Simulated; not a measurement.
# SiC (P6_3mc):V_C (site 1), thermodynamic levels from a 108-atom cell, part 2 of 2

Aim: at which Fermi levels does V_C (site 1) in SiC (P6_3mc) change its charge? The model is a cell of 108 host atoms with 1 C taken out.

Place-levels on r2SCAN runs: charge-transition levels and formation energies with image-charge correction and potential alignment at the atomic sites; PAW set soft_1.

So far. Step 3 (place-levels, r2SCAN): The host's formation energy from the elements is -0.342 eV per atom at this strain; it sets how far the chemical potentials can move.

### Step 3. place-levels, r2SCAN (continued)

Limit set by the element alone; other compounds of these elements are not counted. Chemical potentials from the elements' reference states: C 0.00 eV, Si -0.68 eV. Formation energy by charge state (C-rich; gap 2.37 eV):

```csv
charge,at valence top (eV),at conduction bottom (eV),correction included (eV)
+2,2.36,7.10,0.41
+1,3.67,6.03,0.06
0,5.11,5.11,0.00
−1,7.36,4.99,0.22
−2,10.00,5.27,0.71
```

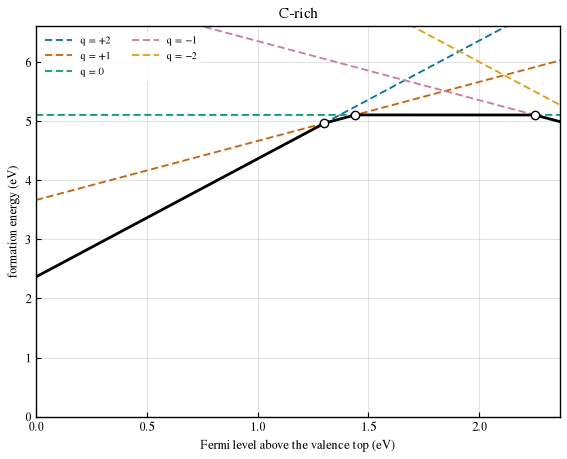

Formation energy against Fermi level; the thick line follows the lowest charge state and circles mark the transition levels.

Limit set by the element alone; other compounds of these elements are not counted. Chemical potentials from the elements' reference states: Si 0.00 eV, C -0.68 eV. Formation energy by charge state (Si-rich; gap 2.37 eV):

```csv
charge,at valence top (eV),at conduction bottom (eV),correction included (eV)
+2,1.68,6.41,0.41
+1,2.98,5.35,0.06
0,4.42,4.42,0.00
−1,6.67,4.31,0.22
−2,9.32,4.59,0.71
```

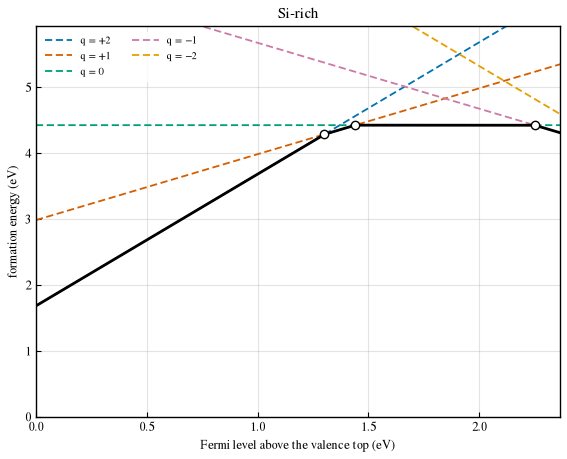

Formation energy against Fermi level; the thick line follows the lowest charge state and circles mark the transition levels.

Charge transition levels, in eV, zero at the valence-band top of the host:

```csv
,conduction bottom,valence top
V_C1,2.37,0.00
```

```csv
,level,energy (eV)
V_C1,(+2/+1),1.30
V_C1,(+1/0),1.44
V_C1,(0/−1),2.25
V_C1,(−1/−2),2.65
```

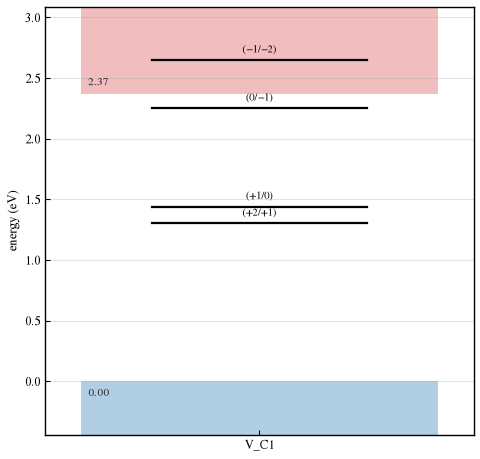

Charge transition levels. Shaded: valence and conduction bands.

### Step 4. The same at the relaxations' own k-points

The relaxations' own energies give the levels at their sampling, for comparison.

levels.relax_mesh.yaml reads:

```yaml
host:
  run: host.relax.run
states: [qm2.relax.run, qm1_M1.relax.run, q0.relax.run, qp1_M1.relax.run, qp2.relax.run, qm2_M2.relax.run]
chemical_potentials:
  C:
    energy: -251.553391
    dataset: "<sha256 of the dataset>"
```

Run with:

```sh
$ dft place-levels levels.relax_mesh.yaml -- --threads 4 --pin off --max-ram 15073MiB
```

Output:

```text
(+2/+1) 0.996 eV above the valence edge, 1.379 eV under the conduction edge
(+1/0) 1.366 eV above the valence edge, 1.009 eV under the conduction edge
(0/-1) 2.158 eV above the valence edge, 0.218 eV under the conduction edge
(-1/-2) 2.573 eV above the valence edge, in the conduction band
formation energy of charge +2: +2.815 eV with the Fermi level at the valence edge
formation energy of charge +1: +3.811 eV with the Fermi level at the valence edge
formation energy of charge 0: +5.177 eV with the Fermi level at the valence edge
formation energy of charge -1: +7.335 eV with the Fermi level at the valence edge
formation energy of charge -2: +9.907 eV with the Fermi level at the valence edge
  edges by r2scan, gap 2.375 eV; the host is sampled to repeats of 16.24 Å
[... the lines on each state left out ...]
```

The job ended after 0.21 s (4 threads of Arm Neoverse V2, shared host).

Levels between neighbouring charges, in eV above the valence top:

```csv
,gap (eV),(+2/+1),(+1/0),(0/−1),(−1/−2)
"one point at (¼, ¼, ¼)",2.38,1.00,1.37,2.16,2.57
a 2×2×2 shifted mesh,2.37,1.30,1.44,2.25,2.65
```

Going from one point at (¼, ¼, ¼) to a 2×2×2 shifted mesh moves the levels that carry no band-filling term by up to 0.31 eV and formation energies against the elements by up to 0.45 eV; band-filling terms, which differ between samplings, are in these energies.

### Step 5. Summary of results

```json
{
  "gap of the host": "2.37 eV (r2SCAN)",
  "level (plus 2/plus 1)": "1.30 eV above the valence top",
  "level (plus 1/0)": "1.44 eV above the valence top",
  "level (0/minus 1)": "2.25 eV above the valence top",
  "level (minus 1/minus 2)": "2.65 eV above the valence top, past the conduction bottom (2.68 eV above the valence top without the band-filling term)",
  "lowest of the charges placed, just above the valence top (0.02 eV)": "+2",
  "lowest of the charges placed, just below the conduction bottom (0.02 eV)": "−1",
  "lowest formation energy at mid-gap of the charges run, C-rich": "4.73 eV",
  "lowest formation energy at mid-gap of the charges run, Si-rich": "4.05 eV"
}
```

**Reading.** Of the charges placed (−2, −1, 0, +1 and +2), the lowest changes at 1.30 eV (+2/+1), 1.44 eV (+1/0) and 2.25 eV (0/−1) above the valence top, in a gap of 2.37 eV. (0/−1) lies nearer to a band edge than the share of the finite-size correction in it (0.22 eV), and that correction holds for a localised charge alone. (0/−1) lies 0.12 eV from a band edge, less than the doubt on such levels. Charges above +2 were not placed, so these runs say nothing of levels that involve them. States placed: +2 at 0 μB; +1 at 1 μB; 0 at 0 μB; −1 at 1 μB; −2 at 2 μB and 0 μB. Other spin states or structures, where not listed, weren't placed. The program finds carriers beyond a band edge of the host and adds a band-filling term at charge −2 (-0.04 eV); steps to such a charge show no bound level, and a defect level inside a band would be read the same way. Going from one point at (¼, ¼, ¼) to a 2×2×2 shifted mesh moves the levels that carry no band-filling term by up to 0.31 eV and formation energies against the elements by up to 0.45 eV; band-filling terms, which differ between samplings, are in these energies. Keep in mind: r2SCAN makes the gap too small and tends to spread out bound carriers; force components of up to 0.53 eV/Å remain in a run at the final settings.

[Logs are printed without paths, hosts, clocks, repeated set-up lines and the standing remarks that a program may print on its own settings, such as how far it seeks lower states.]

[Hosts, paths, dates, database ids (printed as entryN), source tags and the programs' standing remarks are cut or masked in the printed files.]

[Where a table of states has a column of steps, it counts the stored structures, which are thinned; the runs took as many ionic steps or more.]

[A defect's name tells the site on which it was built; relaxed atoms can leave that site.]

[For some hosts the program warned that the k-mesh of the response run may be too coarse for force constants and the static dielectric constant; such warnings are not shown here.]
